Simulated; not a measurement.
# CsLuS₂: band gap under pressure

CsLuS₂ in the trigonal space group R3̄m, with a = 3.951 Å and c = 23.720 Å. The cell was relaxed at a row of set volumes; bands by the unnamed code with PBEsol.

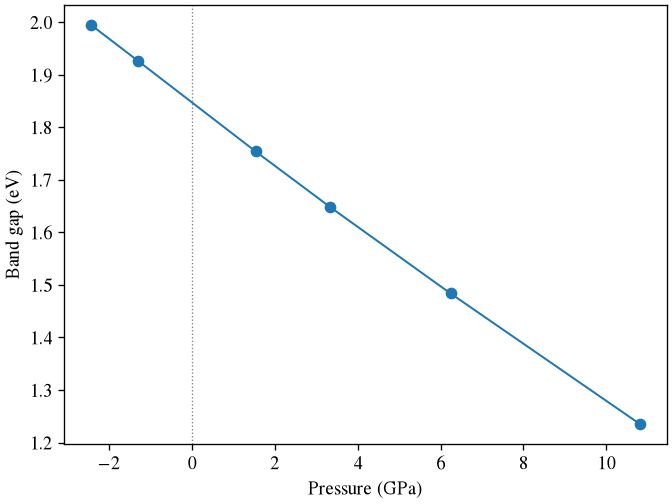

Near zero pressure the gap narrows by about 61 meV/GPa. At 10.8 GPa it has come to 1.24 eV. Negative pressure stands for a crystal that is stretched. The gap itself is probably too small, as PBEsol gaps mostly are. The run says nothing on whether this crystal structure is the stable one.

Values given without a source come from calculations.

Measured cost of this study's runs, whether or not they are used above (unnamed code, PBEsol, CsLuS2, 4 atoms, cutoff 420 eV), all on 4 threads of Arm Neoverse V1, shared host:

| run | k-mesh | dense mesh | runs | wall time |
| --- | --- | --- | --- | --- |
| SCF | 6×6×6 | – | 1 | 2.1 s |
| cell relaxation | 9×9×9 | – | 8 | 15 to 33 s each |
| SCF, dense-mesh levels and bands, from a saved state | 9×9×9 | 12×12×12 | 5 | 9.6 to 11 s each |
| SCF and states at listed k-points, from a saved state | 9×9×9 | – | 6 | 6.6 to 9 s each |
| SCF, dense-mesh levels and bands, from a saved state | 9×9×9 | 18×18×18 | 1 | 20 s |
